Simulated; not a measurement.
## Molecular dynamics of C$_{2}$H$_{5}$BrMg (part 1 of 2)

System: C$_{2}$H$_{5}$BrMg, SMILES C[CH2][Mg][Br].
Method: RKS revPBE-d3bjatm/6-31G*.

The geometry comes from this level: PBE0-D4/def2-TZVP. Figures and captions count atoms from 1; the log counts them from 0 in places.

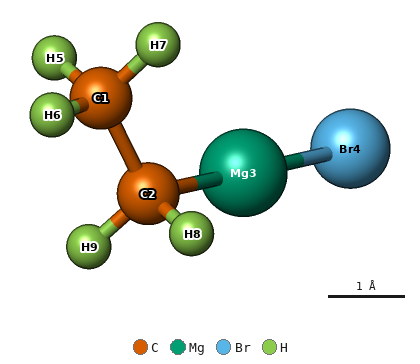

Fig. 1: The input geometry (ball-and-stick view, seen at a tilt; atoms are numbered from 1 in the order of the input). Sticks mark near contacts. Bond lengths as drawn: Br–Mg 2.35 Å, C–C 1.53 Å, C–H 1.09 to 1.10 Å and C–Mg 2.09 Å.

Results in brief

```csv
quantity,value
outcome,finished
mean temperature over the second half,354 K
trajectory,"30 steps, 15 fs"
ensemble,nvt_nose_hoover
temperature in the input,500 K
time step,0.5 fs
potential energy (last step),−77631.9991 eV
mean-field energy (last step),−77631.6037 eV
dispersion energy (last step),−0.3954 eV
SCF solution under orbital rotations (last step),stable
largest force (length of the vector) (last step),1.920 eV/Å
dipole moment (last step),2.67 D
hardware,"4 threads of Intel Xeon @ 2.50GHz, 15 GiB of memory available, shared host"
wall time,28 s (CPU time 1.7 min)
peak memory,0.4 GiB
```

So short a trajectory is not equilibrated.

The input
```yaml
crystal:
  periodic: [false, false, false]
  atoms:
    - {symbol: C, position_ang: [-0.502630, 0.995680, 0.503842]}
    - {symbol: C, position_ang: [0.356636, -0.269909, 0.508347]}
    - {symbol: Mg, position_ang: [0.470746, -1.312191, -1.294770]}
    - {symbol: Br, position_ang: [0.594612, -2.478252, -3.329320]}
    - {symbol: H, position_ang: [-1.544648, 0.784988, 0.245729]}
    - {symbol: H, position_ang: [-0.514864, 1.490344, 1.482120]}
    - {symbol: H, position_ang: [-0.142775, 1.735476, -0.217306]}
    - {symbol: H, position_ang: [1.381231, -0.024823, 0.813233]}
    - {symbol: H, position_ang: [-0.009807, -0.967612, 1.271026]}
basis:
  gaussian: {orbitals: "6-31G*"}
hamiltonian: {xc: {name: revPBE}, dispersion: d3bjatm}
md: {timestep: 0.5 fs, n_steps: 30, ensemble: nvt_nose_hoover, temperature: 500, initial_velocities: maxwell_boltzmann, seed: 899}
```

Launched with:
```bash
dft run in.yaml --threads 4 --pin off --events-out ev --progress --plain --max-ram 10444MiB
```

Output
```
Functional definition: revPBE
  name "revPBE"
  cite "Zhang & Yang, Phys. Rev. Lett. 80, 890 (1998) doi:10.1103/PhysRevLett.80.890"
  cite "Perdew, Burke & Ernzerhof, Phys. Rev. Lett. 77, 3865 (1996) doi:10.1103/PhysRevLett.77.3865"
  parameter kappa = 1.245
  parameter beta = 0.06672455060314922
  exchange = pbe_x(kappa = kappa, mu = beta*pi^2/3)
  correlation = pbe_c(beta = beta)
1118 factors; their error is unknown
mean field evaluation 1: about -77621.7906 eV, gradient 6.1e1 eV
mean field evaluation 2: about -77586.2538 eV, gradient 1.2e2 eV
mean field evaluation 4: about -77631.4098 eV, gradient 1.3e1 eV
mean field evaluation 8: about -77631.8435 eV, gradient 2.6e-1 eV
mean field evaluation 16: about -77631.7771 eV, gradient 2.0e-4 eV
mean field -77631.77705872 eV, -2852.9151861995 hartree, gradient 3.8e-5 eV, S^2 0.000000; 0 other end points of the search recorded, 0 dependent functions left out
the calculation of the forces begins
reference -77631.77711449 eV, -2852.9151882490 hartree; 32, 32 occupied and 62, 62 virtual orbitals, 1118 factors
md step     0: t =     0.00 fs  T =   500.0 K  F+E_penalty+E_count = -77632.18092500 eV  E_kin = 0.452410 eV  conserved = -77631.72851501 eV  (27 SCF iters)
these checks for a lower state are left out or cut short: starts, cluster_reference, orbital_swaps, neighbouring_geometries, increment
1118 factors; their error is unknown
mean field -77631.77426369 eV, -2852.9150834839 hartree, gradient 7.4e-6 eV, S^2 0.000000; 0 other end points of the search recorded, 0 dependent functions left out
the calculation of the forces begins
reference -77631.77431941 eV, -2852.9150855318 hartree; 32, 32 occupied and 62, 62 virtual orbitals, 1118 factors
md step     1: t =     0.50 fs  T =   496.1 K  F+E_penalty+E_count = -77632.17725548 eV  E_kin = 0.448881 eV  conserved = -77631.72837487 eV  (30 SCF iters)
[... from here on the SCF iterations and repeated set-up lines of each step are left out, up to the last step ...]
md step     2: t =     1.00 fs  T =   467.6 K  F+E_penalty+E_count = -77632.15087286 eV  E_kin = 0.423065 eV  conserved = -77631.72780832 eV  (30 SCF iters)
md step     3: t =     1.50 fs  T =   423.6 K  F+E_penalty+E_count = -77632.11035751 eV  E_kin = 0.383316 eV  conserved = -77631.72704357 eV  (31 SCF iters)
md step     4: t =     2.00 fs  T =   377.0 K  F+E_penalty+E_count = -77632.06744616 eV  E_kin = 0.341094 eV  conserved = -77631.72635863 eV  (29 SCF iters)
md step     5: t =     2.50 fs  T =   339.1 K  F+E_penalty+E_count = -77632.03275987 eV  E_kin = 0.306813 eV  conserved = -77631.72596109 eV  (32 SCF iters)
md step     6: t =     3.00 fs  T =   316.9 K  F+E_penalty+E_count = -77632.01258060 eV  E_kin = 0.286701 eV  conserved = -77631.72590510 eV  (31 SCF iters)
md step     7: t =     3.50 fs  T =   311.5 K  F+E_penalty+E_count = -77632.00791449 eV  E_kin = 0.281852 eV  conserved = -77631.72610433 eV  (31 SCF iters)
md step     8: t =     4.00 fs  T =   319.8 K  F+E_penalty+E_count = -77632.01568553 eV  E_kin = 0.289327 eV  conserved = -77631.72642316 eV  (30 SCF iters)
md step     9: t =     4.50 fs  T =   336.1 K  F+E_penalty+E_count = -77632.03076752 eV  E_kin = 0.304098 eV  conserved = -77631.72676159 eV  (31 SCF iters)
md step    10: t =     5.00 fs  T =   354.4 K  F+E_penalty+E_count = -77632.04759386 eV  E_kin = 0.320644 eV  conserved = -77631.72707666 eV  (30 SCF iters)
md step    11: t =     5.50 fs  T =   368.9 K  F+E_penalty+E_count = -77632.06097604 eV  E_kin = 0.333795 eV  conserved = -77631.72734930 eV  (30 SCF iters)
md step    12: t =     6.00 fs  T =   374.9 K  F+E_penalty+E_count = -77632.06657037 eV  E_kin = 0.339248 eV  conserved = -77631.72753739 eV  (30 SCF iters)
md step    13: t =     6.50 fs  T =   369.5 K  F+E_penalty+E_count = -77632.06161445 eV  E_kin = 0.334318 eV  conserved = -77631.72756248 eV  (30 SCF iters)
md step    14: t =     7.00 fs  T =   352.7 K  F+E_penalty+E_count = -77632.04611271 eV  E_kin = 0.319090 eV  conserved = -77631.72734299 eV  (30 SCF iters)
md step    15: t =     7.50 fs  T =   328.8 K  F+E_penalty+E_count = -77632.02395422 eV  E_kin = 0.297462 eV  conserved = -77631.72686738 eV  (32 SCF iters)
md step    16: t =     8.00 fs  T =   306.2 K  F+E_penalty+E_count = -77632.00289301 eV  E_kin = 0.277063 eV  conserved = -77631.72626231 eV  (31 SCF iters)
md step    17: t =     8.50 fs  T =   295.3 K  F+E_penalty+E_count = -77631.99245382 eV  E_kin = 0.267158 eV  conserved = -77631.72578671 eV  (29 SCF iters)
md step    18: t =     9.00 fs  T =   303.7 K  F+E_penalty+E_count = -77631.99996100 eV  E_kin = 0.274806 eV  conserved = -77631.72570996 eV  (31 SCF iters)
md step    19: t =     9.50 fs  T =   332.7 K  F+E_penalty+E_count = -77632.02652593 eV  E_kin = 0.301016 eV  conserved = -77631.72613863 eV  (29 SCF iters)
md step    20: t =    10.00 fs  T =   375.0 K  F+E_penalty+E_count = -77632.06551347 eV  E_kin = 0.339301 eV  conserved = -77631.72692825 eV  (30 SCF iters)
md step    21: t =    10.50 fs  T =   417.6 K  F+E_penalty+E_count = -77632.10474707 eV  E_kin = 0.377808 eV  conserved = -77631.72775768 eV  (30 SCF iters)
md step    22: t =    11.00 fs  T =   446.5 K  F+E_penalty+E_count = -77632.13137342 eV  E_kin = 0.404007 eV  conserved = -77631.72830008 eV  (30 SCF iters)
md step    23: t =    11.50 fs  T =   452.6 K  F+E_penalty+E_count = -77632.13687459 eV  E_kin = 0.409564 eV  conserved = -77631.72836580 eV  (30 SCF iters)
md step    24: t =    12.00 fs  T =   434.6 K  F+E_penalty+E_count = -77632.12003738 eV  E_kin = 0.393255 eV  conserved = -77631.72795961 eV  (30 SCF iters)
md step    25: t =    12.50 fs  T =   398.9 K  F+E_penalty+E_count = -77632.08694105 eV  E_kin = 0.360976 eV  conserved = -77631.72726008 eV  (31 SCF iters)
md step    26: t =    13.00 fs  T =   357.1 K  F+E_penalty+E_count = -77632.04824352 eV  E_kin = 0.323107 eV  conserved = -77631.72654162 eV  (31 SCF iters)
md step    27: t =    13.50 fs  T =   321.0 K  F+E_penalty+E_count = -77632.01499550 eV  E_kin = 0.290452 eV  conserved = -77631.72605201 eV  (31 SCF iters)
md step    28: t =    14.00 fs  T =   299.0 K  F+E_penalty+E_count = -77631.99484004 eV  E_kin = 0.270545 eV  conserved = -77631.72590279 eV  (31 SCF iters)
md step    29: t =    14.50 fs  T =   293.9 K  F+E_penalty+E_count = -77631.99022889 eV  E_kin = 0.265891 eV  conserved = -77631.72604628 eV  (32 SCF iters)
these checks for a lower state are left out or cut short: starts, cluster_reference, orbital_swaps, neighbouring_geometries, increment
1118 factors; their error is unknown
mean field -77631.60366259 eV, -2852.9088140094 hartree, gradient 9.2e-6 eV, S^2 0.000000; 0 other end points of the search recorded, 0 dependent functions left out
the calculation of the forces begins
reference -77631.60371858 eV, -2852.9088160668 hartree; 32, 32 occupied and 62, 62 virtual orbitals, 1118 factors
1118 factors; their error is unknown
mean field evaluation 256: about -77631.6692 eV, gradient 9.1e-1 eV
mean field -77631.60366259 eV, -2852.9088140094 hartree, gradient 3.1e-5 eV, S^2 0.000000; 1 other end points of the search recorded, 0 dependent functions left out
the calculation of the forces begins
reference -77631.60371858 eV, -2852.9088160668 hartree; 32, 32 occupied and 62, 62 virtual orbitals, 1118 factors
md step    30: t =    15.00 fs  T =   303.4 K  F+E_penalty+E_count = -77631.99901927 eV  E_kin = 0.274484 eV  conserved = -77631.72635065 eV  (28 SCF iters)
```

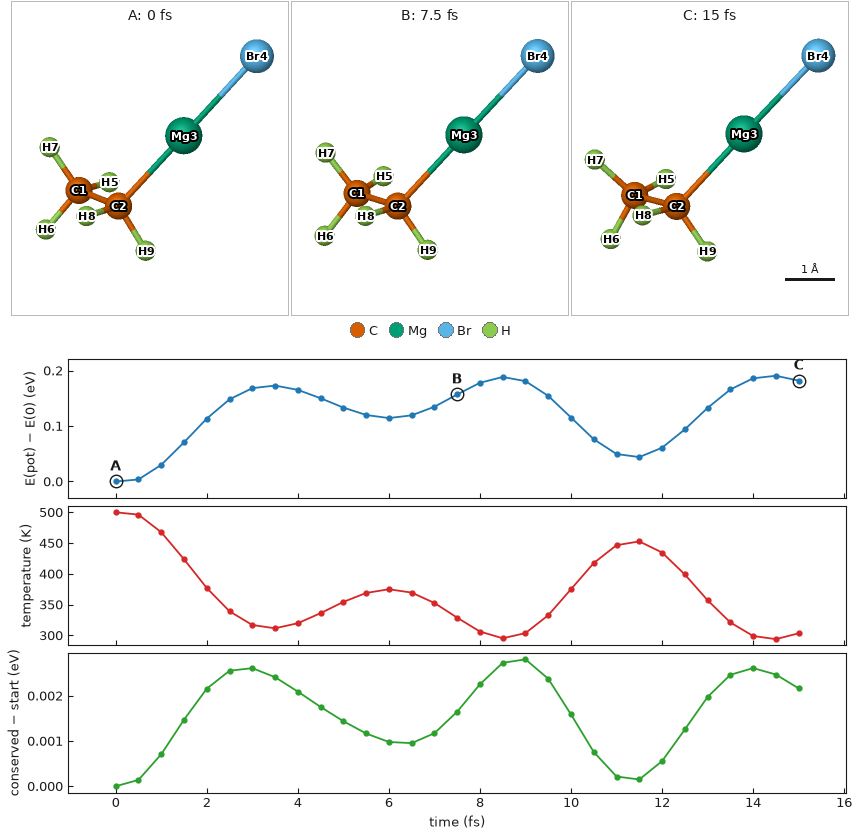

Fig. 2: Frames of the molecular dynamics (ball-and-stick, seen at a tilt) above the curves, on which the letters mark them. The trajectory kept here has 31 frames over 15 fs. The temperature starts at 500 K, ranges from 294 to 500 K and averages 354 K over the second half. The potential energy ends 0.182 eV above its first value. The conserved quantity stays within 0.0028 eV. After an unweighted best fit of the last frame on the first, the root-mean-square displacement is 0.15 Å, and H7 has moved furthest (0.29 Å).

```
Total energy: -77631.99907525 eV, -2852.9233451566 hartree
Atom 0 at    -0.519394     1.063665     0.637749 Å, force     1.203192    -0.397140    -1.442355 eV/Å
Atom 1 at     0.389091    -0.232007     0.525706 Å, force     0.609025     0.217237     0.796241 eV/Å
Atom 2 at     0.396250    -1.271525    -1.324273 Å, force     0.116916     0.162462     0.092829 eV/Å
Atom 3 at     0.611626    -2.508466    -3.349049 Å, force    -0.030461    -0.026411    -0.041203 eV/Å
Atom 4 at    -1.543870     0.860386     0.219966 Å, force     0.647825     0.526673     0.021584 eV/Å
Atom 5 at    -0.642039     1.379047     1.664659 Å, force    -0.081778     0.216341     0.806295 eV/Å
Atom 6 at     0.068436     1.904065     0.100454 Å, force    -1.305369    -0.889938     0.427984 eV/Å
Atom 7 at     1.482998     0.048454     0.806232 Å, force    -1.403619    -0.444311    -0.293421 eV/Å
Atom 8 at     0.064233    -1.020789     1.276347 Å, force     0.244270     0.635086    -0.367954 eV/Å
Dipole moment:    -0.099809     0.274250     0.474279 e Å
```

Trajectory as extended XYZ (Å, eV, eV/Å), 31 frames, from step=0 to step=30
```
9
Properties=species:S:1:pos:R:3:forces:R:3 step=0 time_fs=0.0 energy=-77632.18092 temperature=500.0
C    -0.5026    0.9957    0.5038   -0.0375   0.0294  -0.0527
C     0.3566   -0.2699    0.5083    0.0502  -0.1089  -0.0750
Mg    0.4707   -1.3122   -1.2948   -0.0145   0.0551   0.0711
Br    0.5946   -2.4783   -3.3293    0.0197  -0.1930  -0.3388
H    -1.5446    0.7850    0.2457   -0.3699  -0.0759  -0.0877
H    -0.5149    1.4903    1.4821    0.0003   0.1763   0.3636
H    -0.1428    1.7355   -0.2173    0.1308   0.2628  -0.2526
H     1.3812   -0.0248    0.8132    0.3497   0.0895   0.1073
H    -0.0098   -0.9676    1.2710   -0.1288  -0.2353   0.2648
9
Properties=species:S:1:pos:R:3:forces:R:3 step=1 time_fs=0.5 energy=-77632.17726 temperature=496.1
C    -0.5024    0.9968    0.5115   -0.0561   0.1660  -0.9057
C     0.3572   -0.2690    0.5077    0.3875  -0.1019   0.1635
Mg    0.4682   -1.3110   -1.2958   -0.0061   0.0666   0.0678
Br    0.5952   -2.4792   -3.3299    0.0183  -0.1891  -0.3288
H    -1.5474    0.8016    0.2353   -0.2475  -0.1397  -0.0181
H    -0.5232    1.4865    1.4756    0.0184   0.3759   0.8108
H    -0.1437    1.7499   -0.2203    0.0521  -0.0678   0.0896
H     1.3953   -0.0192    0.8180   -0.0909  -0.0216  -0.0272
H    -0.0046   -0.9777    1.2714   -0.0757  -0.0884   0.1480
9
Properties=species:S:1:pos:R:3:forces:R:3 step=2 time_fs=1.0 energy=-77632.15087 temperature=467.6
C    -0.5022    0.9979    0.5190   -0.1084   0.2735  -1.6931
C     0.3578   -0.2681    0.5070    0.6750  -0.1071   0.3941
Mg    0.4657   -1.3098   -1.2968    0.0021   0.0775   0.0642
Br    0.5957   -2.4801   -3.3304    0.0169  -0.1849  -0.3184
H    -1.5507    0.8178    0.2248   -0.0993  -0.1979   0.0610
H    -0.5314    1.4836    1.4710    0.0293   0.5584   1.2175
H    -0.1445    1.7641   -0.2231   -0.0093  -0.3624   0.3968
H     1.4092   -0.0135    0.8227   -0.4852  -0.1229  -0.1481
H     0.0004   -0.9879    1.2721   -0.0212   0.0657   0.0260
9
Properties=species:S:1:pos:R:3:forces:R:3 step=3 time_fs=1.5 energy=-77632.11036 temperature=423.6
C    -0.5020    0.9990    0.5262   -0.1859   0.3692  -2.3399
C     0.3585   -0.2673    0.5065    0.8993  -0.1191   0.6018
Mg    0.4631   -1.3086   -1.2979    0.0099   0.0876   0.0602
Br    0.5963   -2.4811   -3.3310    0.0154  -0.1804  -0.3078
H    -1.5543    0.8336    0.2145    0.0590  -0.2527   0.1463
H    -0.5396    1.4820    1.4693    0.0349   0.6942   1.5264
H    -0.1454    1.7775   -0.2250   -0.0484  -0.6060   0.6539
H     1.4218   -0.0082    0.8271   -0.8131  -0.2089  -0.2500
H     0.0053   -0.9980    1.2729    0.0289   0.2161  -0.0910
9
Properties=species:S:1:pos:R:3:forces:R:3 step=4 time_fs=2.0 energy=-77632.06745 temperature=377.0
C    -0.5019    1.0003    0.5329   -0.2791   0.4766  -2.7844
C     0.3595   -0.2664    0.5061    1.0567  -0.1315   0.7764
Mg    0.4606   -1.3074   -1.2989    0.0171   0.0965   0.0558
Br    0.5969   -2.4821   -3.3316    0.0138  -0.1757  -0.2970
H    -1.5578    0.8488    0.2045    0.2122  -0.3058   0.2337
H    -0.5477    1.4821    1.4713    0.0391   0.7557   1.6859
H    -0.1463    1.7894   -0.2253   -0.0644  -0.7922   0.8544
H     1.4326   -0.0034    0.8308   -1.0654  -0.2768  -0.3303
H     0.0103   -1.0076    1.2735    0.0700   0.3532  -0.1945
9
Properties=species:S:1:pos:R:3:forces:R:3 step=5 time_fs=2.5 energy=-77632.03276 temperature=339.1
C    -0.5018    1.0016    0.5390   -0.3795   0.6123  -2.9921
C     0.3606   -0.2656    0.5058    1.1488  -0.1390   0.9116
Mg    0.4581   -1.3062   -1.2999    0.0235   0.1042   0.0509
Br    0.5974   -2.4830   -3.3322    0.0122  -0.1709  -0.2863
H    -1.5607    0.8632    0.1951    0.3473  -0.3579   0.3188
H    -0.5557    1.4840    1.4773    0.0465   0.7271   1.6670
H    -0.1475    1.7994   -0.2235   -0.0581  -0.9198   0.9967
H     1.4408    0.0008    0.8338   -1.2397  -0.3256  -0.3885
H     0.0155   -1.0163    1.2736    0.0991   0.4696  -0.2782
9
Properties=species:S:1:pos:R:3:forces:R:3 step=6 time_fs=3.0 energy=-77632.01258 temperature=316.9
C    -0.5017    1.0030    0.5446   -0.4798   0.7768  -2.9640
C     0.3620   -0.2648    0.5057    1.1787  -0.1371   1.0038
Mg    0.4555   -1.3050   -1.3009    0.0289   0.1107   0.0457
Br    0.5980   -2.4840   -3.3328    0.0105  -0.1660  -0.2757
H    -1.5628    0.8768    0.1864    0.4546  -0.4089   0.3973
H    -0.5636    1.4877    1.4872    0.0610   0.6097   1.4735
H    -0.1487    1.8072   -0.2194   -0.0313  -0.9901   1.0821
H     1.4460    0.0042    0.8358   -1.3369  -0.3548  -0.4248
H     0.0209   -1.0240    1.2730    0.1143   0.5596  -0.3378
9
Properties=species:S:1:pos:R:3:forces:R:3 step=7 time_fs=3.5 energy=-77632.00791 temperature=311.5
C    -0.5018    1.0047    0.5495   -0.5736   0.9530  -2.7336
C     0.3636   -0.2641    0.5058    1.1490  -0.1230   1.0510
Mg    0.4530   -1.3038   -1.3019    0.0333   0.1161   0.0401
Br    0.5986   -2.4850   -3.3334    0.0087  -0.1610  -0.2653
H    -1.5638    0.8894    0.1787    0.5275  -0.4582   0.4657
H    -0.5714    1.4928    1.5008    0.0838   0.4219   1.1405
H    -0.1500    1.8127   -0.2126    0.0144  -1.0041   1.1121
H     1.4480    0.0067    0.8368   -1.3580  -0.3644  -0.4396
H     0.0266   -1.0302    1.2716    0.1148   0.6196  -0.3709
```
